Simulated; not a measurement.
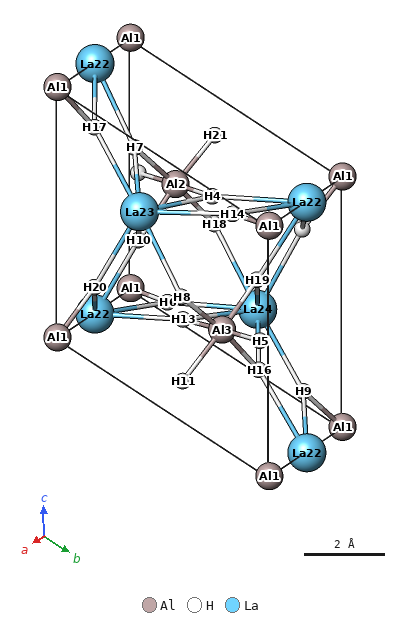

Fig. 1: The input geometry (ball-and-stick view of the cell of the calculation, seen slightly off an axis; atoms are numbered from 1 in the order of the input). An atom can appear more than once, as a periodic image.

# Geometry relaxation, with input and output: LaAlH$_{6}$ (part 1 of 2)

- system: LaAlH$_{6}$ (P1, 24 atoms in the cell)
- method: DFT PBEsol, scalar-relativistic, plane waves, PAW, no spin polarisation

The structure derives from a Materials Project entry. It belongs to a series of runs on one base structure; here: the perfect supercell shaken and relaxed. Figures and captions count atoms from 1; the log counts them from 0 in places.

### Input
```yaml
crystal:
  lattice:
    - [0.0, -5.0e-09, 6.2518128107]
    - [-6.4412111074, 0.0, 0.0]
    - [3.2206055537, -5.5782524502, -4.4e-09]
  atoms:
    - { symbol: Al, position: [0.0001378509, 1.0066344873, 0.0101535499] }
    - { symbol: Al, position: [0.3329343821, 0.3333059889, 0.6721753523] }
    - { symbol: Al, position: [0.6672390917, 0.668819114, 0.3428098474] }
    - { symbol: H, position: [0.5070365218, 0.5665256978, 0.7868506137] }
    - { symbol: H, position: [0.8454539536, 0.9078864277, 0.4660260226] }
    - { symbol: H, position: [0.1581264088, 0.2348666534, 0.1115402257] }
    - { symbol: H, position: [0.5193859535, 0.203706548, 0.7833429769] }
    - { symbol: H, position: [0.8494977658, 0.5391300233, 0.4372559523] }
    - { symbol: H, position: [0.1763973471, 0.8816960805, 0.1178825449] }
    - { symbol: H, position: [0.5108679145, 0.2200447157, 0.4210457717] }
    - { symbol: H, position: [0.8439373337, 0.5436340634, 0.1027334701] }
    - { symbol: H, position: [0.1850223164, 0.8802125917, 0.7658885046] }
    - { symbol: H, position: [0.4837960909, 0.4204861985, 0.2097614051] }
    - { symbol: H, position: [0.8225512002, 0.7711999084, 0.8920708175] }
    - { symbol: H, position: [0.1594016342, 0.0976891814, 0.5525935073] }
    - { symbol: H, position: [0.4900220037, 0.7803330454, 0.2093930288] }
    - { symbol: H, position: [0.8163797203, 0.1177440422, 0.8749343172] }
    - { symbol: H, position: [0.1590693108, 0.4568376046, 0.5470264042] }
    - { symbol: H, position: [0.4851684355, 0.7700849017, 0.5621666705] }
    - { symbol: H, position: [0.8175764546, 0.1183288919, 0.2371027793] }
    - { symbol: H, position: [0.1595692289, 0.4588671232, 0.903140685] }
    - { symbol: La, position: [0.4965074673, 0.0096748064, 0.0063332392] }
    - { symbol: La, position: [0.8283661956, 0.3347652472, 0.6602676024] }
    - { symbol: La, position: [0.1728188846, 0.6661483297, 0.3249018606] }
basis:
  ecutwfc: 420
  xc_grid: 2
kpoints:
  mp_grid: { grid: [2, 2, 2], shift: [0.0, 0.0, 0.0] }
hamiltonian:
  xc: pbesol
scf:
  occupations: { method: gaussian, width: 0.02 }
output:
  forces: true
  stress: false
  eigenvalues: true
relax:
  adjacent_minimum: "off"
  f_tol: 0.03
  max_steps: 25
```

Run as:
```bash
dft run input.yaml --threads 8 --pin off --max-ram 14336MiB --backend cpu --events-out ev --progress --plain --runs-dir out
```

### Log
```
Engine: dft, aarch64-unknown-linux-gnu
Pseudopotentials: kind: paw
Pseudopotential: Al, paw, valence charge 3, recommended cutoff 420 eV (normal), Al.paw
Pseudopotential: H, paw, valence charge 1, recommended cutoff 420 eV (normal), H.paw
Pseudopotential: La, paw, valence charge 11, recommended cutoff 420 eV (normal), La.paw
Functional definition: PBEsol
  exchange = pbesol_x
  correlation = pbesol_c
Crystal: 24 atoms, lattice volume = 224.632 Å³
Basis set: ecut = 420 eV, 4365 PW (Γ), exchange–correlation on 90×90×90 points (8 copies of the dense FFT grid, shifted against one another)
Bands: 54, of which v1, the nominal top of the filled ones, is band 30 counted from 1 (29 counted from 0)
Symmetry: 1 space group operations
Space group: P1 (ITA 1), of the structure as read, at distance tolerance 6.1e-5 Å
k-points: 8
Non-local potential: Al, projectors of the file, l = 0: 2, l = 1: 2, l = 2: 1
Non-local potential: H, projectors of the file, l = 0: 2, l = 1: 1
Non-local potential: La, projectors of the file, l = 0: 3, l = 1: 2, l = 2: 2, l = 3: 3
PAW form: soft (Blöchl's): semilocal exchange-correlation on the pseudo side does not see the compensation charge
PAW frozen core: Al, regenerated for the run's functional, and the local potential with it (the file was generated under x = pbe(κ = 0.804, μ = 0.2195149727645171), c = pbe(β = 0.06672455060314922))
PAW frozen core: La, regenerated for the run's functional, and the local potential with it (the file was generated under x = pbe(κ = 0.804, μ = 0.2195149727645171), c = pbe(β = 0.06672455060314922))
PAW one-centre angular grid: Al, 110 points (default); XC on 64 Gauss nodes
PAW one-centre angular grid: H, 110 points (default); XC on 64 Gauss nodes
PAW one-centre angular grid: La, 590 points (default); XC on 64 Gauss nodes
Initial density: superposition of atomic densities (neutral atoms: chi_scale 0, normalization atom), corrected by the library's trained network
Initial wavefunctions: pseudopotential atomic-orbital guess
Functional: x = pbesol(κ = 0.804, μ = 0.12345679012345678), c = pbesol(β = 0.046)
SCF iter   1: F=—  HF=-20347.177040 eV  |F-HF|=—  |Δ(HF+E_count)|=         —  Δρ=7.67e-3  dr2=9.75e-2  ethr=1.77e-3  ⟨swp⟩=6.8  Hψ=1996  notcnv=0  defer=5
preconditioner: auto → Resta (q_TF=auto, 2.189 Å⁻¹)  ε∞=4.0  [insulator: Δε(μ)=2.215 eV  Ē_g=10.579 eV  σ=0.020 eV  W_gap=1.00  n_scr=28 (ndim 8)  ℏωp=18.2 eV  f_vac=0.000  D(μ)=0.00/eV (n_scr^D=0)  ε∞_Penn≈4.0]
SCF iter   2: F=—  HF=-20347.152894 eV  |F-HF|=—  |Δ(HF+E_count)|=   2.41e-2  Δρ=3.51e-3  dr2=1.96e-2  ethr=1.62e-4  ⟨swp⟩=3.8  Hψ=692  notcnv=0  defer=144
SCF iter   3: F=—  HF=-20347.148158 eV  |F-HF|=—  |Δ(HF+E_count)|=   4.74e-3  Δρ=4.53e-4  dr2=4.03e-4  ethr=3.26e-5  ⟨swp⟩=2.6  Hψ=470  notcnv=0  defer=144
SCF iter   4: F=—  HF=-20347.148185 eV  |F-HF|=—  |Δ(HF+E_count)|=   2.64e-5  Δρ=1.27e-4  dr2=2.51e-5  ethr=6.71e-7  ⟨swp⟩=2.1  Hψ=571  notcnv=0  defer=144
iter 5 did not close the SCF: its close was put off for the readings that it lacked (scf_convergence_deferred on its scf_iter line)
SCF iter   5: F=-20347.148201 eV  HF=-20347.148201 eV  |F-HF|=1.10e-7  |Δ(HF+E_count)|=   1.61e-5  Δρ=1.59e-5  dr2=7.43e-7  ethr=4.18e-8  ⟨swp⟩=2.5  Hψ=528  notcnv=0  defer=144
SCF iter   6: F=-20347.148201 eV  HF=-20347.148201 eV  |F-HF|=5.02e-8  |Δ(HF+E_count)|=   1.69e-7  Δρ=4.89e-6  dr2=9.42e-8  ethr=1.24e-9  ⟨swp⟩=8.8  Hψ=2156  notcnv=0
SCF 1 converged in 6 iterations: F = -20347.148201 eV  dr2 = 9.42e-8
  greatest PAW one-centre occupation: 0.972 electrons in one spin orbital (limit 2), on the La atom at site 22 (counted from 0), in its partial waves of l = 0
relax step   1: F+E_penalty+E_count = -20347.14820103 eV  Δ(F+E_penalty+E_count) = +0.000e0 eV  max|allowed force component| = 9.073e-1 eV/Å  Δτ_max = 0.0000 Å  (6 SCF iters, dr2 threshold 2.25e-5 eV, accepted)
Initial density: handed on by an earlier stage of this run
Initial wavefunctions: those handed on with the density
iter 1 solved again at ethr=4.16e-4 eV; its pass at ethr=3.10e-3 eV (dr2=2.50e-1 eV) is discarded
SCF iter   1: F=—  HF=-20347.146197 eV  |F-HF|=—  |Δ(HF+E_count)|=         —  Δρ=1.03e-2  dr2=2.51e-1  ethr=4.16e-4  ⟨swp⟩=1.4  Hψ=1862  notcnv=0  defer=89
preconditioner: auto → Resta (q_TF=auto, 2.189 Å⁻¹)  ε∞=3.9  [insulator: Δε(μ)=2.173 eV  Ē_g=10.642 eV  σ=0.020 eV  W_gap=1.00  n_scr=28 (ndim 8)  ℏωp=18.2 eV  f_vac=0.000  D(μ)=0.00/eV (n_scr^D=0)  ε∞_Penn≈3.9]
SCF iter   2: F=—  HF=-20347.090663 eV  |F-HF|=—  |Δ(HF+E_count)|=   5.55e-2  Δρ=5.15e-3  dr2=5.98e-2  ethr=4.16e-4  ⟨swp⟩=3.9  Hψ=474  notcnv=0  defer=89
SCF iter   3: F=—  HF=-20347.074436 eV  |F-HF|=—  |Δ(HF+E_count)|=   1.62e-2  Δρ=4.45e-4  dr2=4.93e-4  ethr=9.96e-5  ⟨swp⟩=3.0  Hψ=509  notcnv=0  defer=136
SCF iter   4: F=—  HF=-20347.074429 eV  |F-HF|=—  |Δ(HF+E_count)|=   6.78e-6  Δρ=1.35e-4  dr2=5.66e-5  ethr=8.22e-7  ⟨swp⟩=2.4  Hψ=714  notcnv=0  defer=145
SCF iter   5: F=-20347.074431 eV  HF=-20347.074430 eV  |F-HF|=1.77e-7  |Δ(HF+E_count)|=   1.06e-6  Δρ=3.28e-5  dr2=2.64e-6  ethr=8.58e-8  ⟨swp⟩=11.4  Hψ=2668  notcnv=0
SCF 2 converged in 5 iterations: F = -20347.074431 eV  dr2 = 2.64e-6
  greatest PAW one-centre occupation: 0.972 electrons in one spin orbital (limit 2), on the La atom at site 23 (counted from 0), in its partial waves of l = 0
relax step   2: F+E_penalty+E_count = -20347.07443058 eV  Δ(F+E_penalty+E_count) = +7.377e-2 eV  max|allowed force component| = 1.644e0 eV/Å  Δτ_max = 0.1950 Å  (5 SCF iters, dr2 threshold 5.15e-5 eV, rejected (line search))
SCF iter   1: F=—  HF=-20347.414403 eV  |F-HF|=—  |Δ(HF+E_count)|=         —  Δρ=6.64e-3  dr2=1.06e-1  ethr=1.87e-3  ⟨swp⟩=5.0  Hψ=1182  notcnv=0  defer=97
preconditioner: auto → Resta (q_TF=auto, 2.189 Å⁻¹)  ε∞=3.9  [insulator: Δε(μ)=2.328 eV  Ē_g=10.652 eV  σ=0.020 eV  W_gap=1.00  n_scr=28 (ndim 8)  ℏωp=18.2 eV  f_vac=0.000  D(μ)=0.00/eV (n_scr^D=0)  ε∞_Penn≈3.9]
SCF iter   2: F=—  HF=-20347.391060 eV  |F-HF|=—  |Δ(HF+E_count)|=   2.33e-2  Δρ=3.30e-3  dr2=2.50e-2  ethr=1.76e-4  ⟨swp⟩=2.0  Hψ=552  notcnv=0  defer=142
SCF iter   3: F=—  HF=-20347.384395 eV  |F-HF|=—  |Δ(HF+E_count)|=   6.66e-3  Δρ=2.78e-4  dr2=1.89e-4  ethr=4.17e-5  ⟨swp⟩=3.1  Hψ=492  notcnv=0  defer=144
SCF iter   4: F=—  HF=-20347.384430 eV  |F-HF|=—  |Δ(HF+E_count)|=   3.46e-5  Δρ=7.72e-5  dr2=1.63e-5  ethr=3.16e-7  ⟨swp⟩=2.0  Hψ=564  notcnv=0  defer=144
SCF iter   5: F=—  HF=-20347.384400 eV  |F-HF|=—  |Δ(HF+E_count)|=   2.95e-5  Δρ=1.89e-5  dr2=1.50e-6  ethr=2.72e-8  ⟨swp⟩=2.0  Hψ=672  notcnv=0  defer=144
SCF iter   6: F=-20347.384400 eV  HF=-20347.384400 eV  |F-HF|=2.16e-8  |Δ(HF+E_count)|=   8.03e-8  Δρ=5.02e-6  dr2=7.90e-8  ethr=1.67e-10  ⟨swp⟩=10.1  Hψ=2690  notcnv=0
SCF 3 converged in 6 iterations: F = -20347.384400 eV  dr2 = 7.90e-8
relax step   3: F+E_penalty+E_count = -20347.38440028 eV  Δ(F+E_penalty+E_count) = -2.362e-1 eV  max|allowed force component| = 2.161e-1 eV/Å  Δτ_max = 0.0975 Å  (6 SCF iters, accepted)
SCF iter   1: F=—  HF=-20347.425177 eV  |F-HF|=—  |Δ(HF+E_count)|=         —  Δρ=7.78e-3  dr2=8.14e-2  ethr=2.25e-3  ⟨swp⟩=2.9  Hψ=791  notcnv=0  defer=110
preconditioner: auto → Resta (q_TF=auto, 2.189 Å⁻¹)  ε∞=3.9  [insulator: Δε(μ)=2.357 eV  Ē_g=10.639 eV  σ=0.020 eV  W_gap=1.00  n_scr=28 (ndim 8)  ℏωp=18.2 eV  f_vac=0.000  D(μ)=0.00/eV (n_scr^D=0)  ε∞_Penn≈3.9]
SCF iter   2: F=—  HF=-20347.412344 eV  |F-HF|=—  |Δ(HF+E_count)|=   1.28e-2  Δρ=4.31e-3  dr2=2.62e-2  ethr=1.36e-4  ⟨swp⟩=1.5  Hψ=517  notcnv=0  defer=144
SCF iter   3: F=—  HF=-20347.406323 eV  |F-HF|=—  |Δ(HF+E_count)|=   6.02e-3  Δρ=2.12e-4  dr2=5.70e-5  ethr=4.37e-5  ⟨swp⟩=2.0  Hψ=327  notcnv=0  defer=144
SCF iter   4: F=—  HF=-20347.406337 eV  |F-HF|=—  |Δ(HF+E_count)|=   1.41e-5  Δρ=7.04e-5  dr2=8.64e-6  ethr=4.87e-9  ⟨swp⟩=11.9  Hψ=2791  notcnv=0
SCF iter   5: F=-20347.406341 eV  HF=-20347.406341 eV  |F-HF|=2.48e-8  |Δ(HF+E_count)|=   4.05e-6  Δρ=1.03e-5  dr2=2.55e-7  ethr=4.87e-9  ⟨swp⟩=6.5  Hψ=1838  notcnv=0
SCF 4 converged in 5 iterations: F = -20347.406341 eV  dr2 = 2.55e-7
relax step   4: F+E_penalty+E_count = -20347.40634123 eV  Δ(F+E_penalty+E_count) = -2.194e-2 eV  max|allowed force component| = 4.137e-2 eV/Å  Δτ_max = 0.1000 Å  (5 SCF iters, dr2 threshold 2.92e-6 eV, accepted)
iter 1 solved again at ethr=3.58e-4 eV; its pass at ethr=3.10e-3 eV (dr2=2.15e-1 eV) is discarded
SCF iter   1: F=—  HF=-20347.476271 eV  |F-HF|=—  |Δ(HF+E_count)|=         —  Δρ=1.26e-2  dr2=2.15e-1  ethr=3.58e-4  ⟨swp⟩=1.9  Hψ=1360  notcnv=0  defer=144
preconditioner: auto → Resta (q_TF=auto, 2.189 Å⁻¹)  ε∞=3.9  [insulator: Δε(μ)=2.424 eV  Ē_g=10.629 eV  σ=0.020 eV  W_gap=1.00  n_scr=28 (ndim 8)  ℏωp=18.2 eV  f_vac=0.000  D(μ)=0.00/eV (n_scr^D=0)  ε∞_Penn≈3.9]
SCF iter   2: F=—  HF=-20347.442240 eV  |F-HF|=—  |Δ(HF+E_count)|=   3.40e-2  Δρ=6.97e-3  dr2=6.92e-2  ethr=3.58e-4  ⟨swp⟩=1.0  Hψ=288  notcnv=0  defer=144
SCF iter   3: F=—  HF=-20347.426332 eV  |F-HF|=—  |Δ(HF+E_count)|=   1.59e-2  Δρ=3.44e-4  dr2=1.38e-4  ethr=1.15e-4  ⟨swp⟩=1.9  Hψ=313  notcnv=0  defer=144
SCF iter   4: F=—  HF=-20347.426468 eV  |F-HF|=—  |Δ(HF+E_count)|=   1.36e-4  Δρ=8.99e-5  dr2=1.57e-5  ethr=2.30e-7  ⟨swp⟩=2.0  Hψ=480  notcnv=0  defer=144
SCF iter   5: F=—  HF=-20347.426441 eV  |F-HF|=—  |Δ(HF+E_count)|=   2.78e-5  Δρ=1.64e-5  dr2=8.53e-7  ethr=2.62e-8  ⟨swp⟩=2.0  Hψ=521  notcnv=0  defer=144
SCF iter   6: F=-20347.426441 eV  HF=-20347.426441 eV  |F-HF|=3.05e-9  |Δ(HF+E_count)|=   1.37e-7  Δρ=3.75e-6  dr2=3.14e-8  ethr=1.67e-10  ⟨swp⟩=11.5  Hψ=2577  notcnv=0
SCF 5 converged in 6 iterations: F = -20347.426441 eV  dr2 = 3.14e-8
relax step   5: F+E_penalty+E_count = -20347.42644070 eV  Δ(F+E_penalty+E_count) = -2.010e-2 eV  max|allowed force component| = 1.743e-1 eV/Å  Δτ_max = 0.1456 Å  (6 SCF iters, accepted)
SCF iter   1: F=—  HF=-20347.501197 eV  |F-HF|=—  |Δ(HF+E_count)|=         —  Δρ=1.00e-2  dr2=1.45e-1  ethr=2.27e-3  ⟨swp⟩=3.2  Hψ=794  notcnv=0  defer=137
preconditioner: auto → Resta (q_TF=auto, 2.189 Å⁻¹)  ε∞=3.9  [insulator: Δε(μ)=2.535 eV  Ē_g=10.618 eV  σ=0.020 eV  W_gap=1.00  n_scr=28 (ndim 8)  ℏωp=18.2 eV  f_vac=0.000  D(μ)=0.00/eV (n_scr^D=0)  ε∞_Penn≈3.9]
SCF iter   2: F=—  HF=-20347.476131 eV  |F-HF|=—  |Δ(HF+E_count)|=   2.51e-2  Δρ=5.48e-3  dr2=4.46e-2  ethr=2.42e-4  ⟨swp⟩=1.6  Hψ=531  notcnv=0  defer=144
SCF iter   3: F=—  HF=-20347.465312 eV  |F-HF|=—  |Δ(HF+E_count)|=   1.08e-2  Δρ=3.26e-4  dr2=2.26e-4  ethr=7.43e-5  ⟨swp⟩=2.1  Hψ=333  notcnv=0  defer=144
SCF iter   4: F=—  HF=-20347.465336 eV  |F-HF|=—  |Δ(HF+E_count)|=   2.32e-5  Δρ=1.37e-4  dr2=3.06e-5  ethr=3.77e-7  ⟨swp⟩=2.2  Hψ=480  notcnv=0  defer=144
SCF iter   5: F=—  HF=-20347.465349 eV  |F-HF|=—  |Δ(HF+E_count)|=   1.29e-5  Δρ=2.10e-5  dr2=2.13e-6  ethr=5.10e-8  ⟨swp⟩=2.0  Hψ=448  notcnv=0  defer=144
SCF iter   6: F=-20347.465348 eV  HF=-20347.465348 eV  |F-HF|=7.49e-8  |Δ(HF+E_count)|=   4.86e-7  Δρ=6.17e-6  dr2=1.58e-7  ethr=3.16e-9  ⟨swp⟩=11.2  Hψ=2587  notcnv=0
SCF 6 converged in 6 iterations: F = -20347.465348 eV  dr2 = 1.58e-7
relax step   6: F+E_penalty+E_count = -20347.46534801 eV  Δ(F+E_penalty+E_count) = -3.891e-2 eV  max|allowed force component| = 1.132e-2 eV/Å  Δτ_max = 0.1295 Å  (6 SCF iters, dr2 threshold 1.90e-6 eV, accepted)
iter 1 solved again at ethr=2.77e-10 eV; its pass at ethr=3.10e-3 eV (dr2=1.66e-7 eV) is discarded
SCF iter   1: F=—  HF=-20347.465320 eV  |F-HF|=—  |Δ(HF+E_count)|=         —  Δρ=6.26e-6  dr2=1.67e-7  ethr=2.77e-10  ⟨swp⟩=1.0  Hψ=1072  notcnv=0
preconditioner: auto → Resta (q_TF=auto, 2.189 Å⁻¹)  ε∞=4.0  [insulator: Δε(μ)=2.509 eV  Ē_g=10.585 eV  σ=0.020 eV  W_gap=1.00  n_scr=28 (ndim 8)  ℏωp=18.2 eV  f_vac=0.000  D(μ)=0.00/eV (n_scr^D=0)  ε∞_Penn≈4.0]
SCF iter   2: F=-20347.465348 eV  HF=-20347.465348 eV  |F-HF|=1.54e-9  |Δ(HF+E_count)|=   2.84e-5  Δρ=3.12e-6  dr2=2.96e-8  ethr=1.67e-10  ⟨swp⟩=3.0  Hψ=1157  notcnv=0
SCF 7 converged in 2 iterations: F = -20347.465348 eV  dr2 = 2.96e-8
relax step   7: F+E_penalty+E_count = -20347.46534806 eV  Δ(F+E_penalty+E_count) = -5.481e-8 eV  max|allowed force component| = 1.139e-2 eV/Å  Δτ_max = 0.0000 Å  (2 SCF iters, accepted)
SCF iter   1: F=—  HF=-20347.468853 eV  |F-HF|=—  |Δ(HF+E_count)|=         —  Δρ=3.74e-3  dr2=1.94e-2  ethr=3.49e-4  ⟨swp⟩=2.8  Hψ=786  notcnv=0  defer=133
preconditioner: auto → Resta (q_TF=auto, 2.189 Å⁻¹)  ε∞=4.0  [insulator: Δε(μ)=2.556 eV  Ē_g=10.577 eV  σ=0.020 eV  W_gap=1.00  n_scr=28 (ndim 8)  ℏωp=18.2 eV  f_vac=0.000  D(μ)=0.00/eV (n_scr^D=0)  ε∞_Penn≈4.0]
SCF iter   2: F=—  HF=-20347.465635 eV  |F-HF|=—  |Δ(HF+E_count)|=   3.22e-3  Δρ=2.07e-3  dr2=6.27e-3  ethr=3.23e-5  ⟨swp⟩=1.0  Hψ=504  notcnv=0  defer=144
SCF iter   3: F=—  HF=-20347.464056 eV  |F-HF|=—  |Δ(HF+E_count)|=   1.58e-3  Δρ=1.05e-4  dr2=1.43e-5  ethr=1.05e-5  ⟨swp⟩=1.0  Hψ=288  notcnv=0  defer=144
SCF iter   4: F=—  HF=-20347.464027 eV  |F-HF|=—  |Δ(HF+E_count)|=   2.82e-5  Δρ=3.86e-5  dr2=2.11e-6  ethr=2.38e-8  ⟨swp⟩=2.0  Hψ=432  notcnv=0  defer=144
SCF iter   5: F=-20347.464029 eV  HF=-20347.464029 eV  |F-HF|=3.01e-8  |Δ(HF+E_count)|=   1.38e-6  Δρ=4.29e-6  dr2=6.68e-8  ethr=1.67e-10  ⟨swp⟩=9.4  Hψ=2520  notcnv=0
SCF 8 converged in 5 iterations: F = -20347.464029 eV  dr2 = 6.68e-8
relax step   8: F+E_penalty+E_count = -20347.46402879 eV  Δ(F+E_penalty+E_count) = +1.319e-3 eV  max|allowed force component| = 3.310e-2 eV/Å  Δτ_max = 0.0418 Å  (5 SCF iters, rejected (line search))
SCF iter   1: F=—  HF=-20347.468301 eV  |F-HF|=—  |Δ(HF+E_count)|=         —  Δρ=2.52e-3  dr2=8.83e-3  ethr=1.48e-4  ⟨swp⟩=2.8  Hψ=788  notcnv=0  defer=134
preconditioner: auto → Resta (q_TF=auto, 2.189 Å⁻¹)  ε∞=4.0  [insulator: Δε(μ)=2.521 eV  Ē_g=10.580 eV  σ=0.020 eV  W_gap=1.00  n_scr=28 (ndim 8)  ℏωp=18.2 eV  f_vac=0.000  D(μ)=0.00/eV (n_scr^D=0)  ε∞_Penn≈4.0]
SCF iter   2: F=—  HF=-20347.466813 eV  |F-HF|=—  |Δ(HF+E_count)|=   1.49e-3  Δρ=1.39e-3  dr2=2.86e-3  ethr=1.47e-5  ⟨swp⟩=1.0  Hψ=504  notcnv=0  defer=144
SCF iter   3: F=—  HF=-20347.466079 eV  |F-HF|=—  |Δ(HF+E_count)|=   7.34e-4  Δρ=7.13e-5  dr2=7.01e-6  ethr=4.77e-6  ⟨swp⟩=1.0  Hψ=288  notcnv=0  defer=144
SCF iter   4: F=—  HF=-20347.466049 eV  |F-HF|=—  |Δ(HF+E_count)|=   2.97e-5  Δρ=2.56e-5  dr2=1.02e-6  ethr=1.17e-8  ⟨swp⟩=2.0  Hψ=432  notcnv=0  defer=144
SCF iter   5: F=-20347.466050 eV  HF=-20347.466050 eV  |F-HF|=1.66e-8  |Δ(HF+E_count)|=   5.85e-7  Δρ=3.15e-6  dr2=3.66e-8  ethr=1.67e-10  ⟨swp⟩=8.8  Hψ=2289  notcnv=0
SCF 9 converged in 5 iterations: F = -20347.466050 eV  dr2 = 3.66e-8
relax step   9: F+E_penalty+E_count = -20347.46604990 eV  Δ(F+E_penalty+E_count) = -7.018e-4 eV  max|allowed force component| = 1.187e-2 eV/Å  Δτ_max = 0.0203 Å  (5 SCF iters, accepted)
```

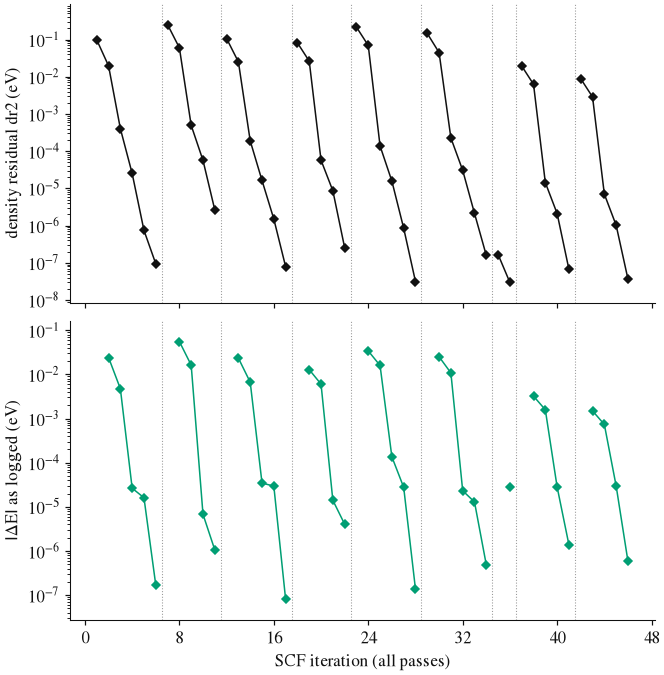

Fig. 2: Convergence of the self-consistent field: density residual dr2 and size of the energy change against the SCF iteration. The dotted lines part the SCF passes of the relaxation: geometry steps, rejected trials and re-solves on a re-selected basis. The 9 passes take 2 to 6 iterations each, 46 in all.

Timing: the PBEsol relaxation behind this (24 atoms in its input) took 8.1 s on 8 threads of Arm Neoverse V1, with a peak memory of 0.8 GiB. The host was shared, and the program was a development build.
